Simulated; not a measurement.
# MnPd₃: which moments are parallel?

MnPd₃ (space group P6₃/mmc, No. 194). Collinear spins, PBEsol. Arrows show the moments; their direction in space is only a way to draw them. Other atoms are drawn small. Thin lines mark a cell that repeats in the calculation.

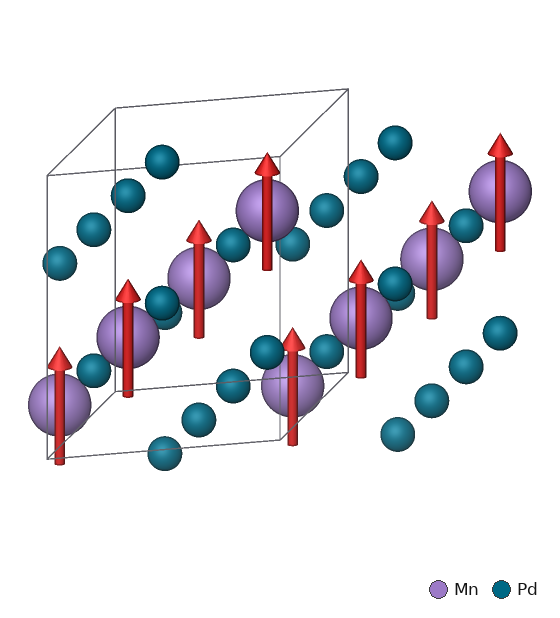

The Mn atoms carry 3.93 μB each, as the program attributes them to the atoms. Weaker moments, up to 0.19 μB on Pd, have no arrow. All Mn moments point the same way: the order is ferromagnetic. One run doesn't tell whether another order has a lower energy.

Run time: 16 s on 4 threads of Intel Xeon Platinum 8559C (Emerald Rapids), shared host (SCF, PBEsol, spin-polarised, MnPd3, 8 atoms, k-mesh 8×8×8, cutoff 420 eV).
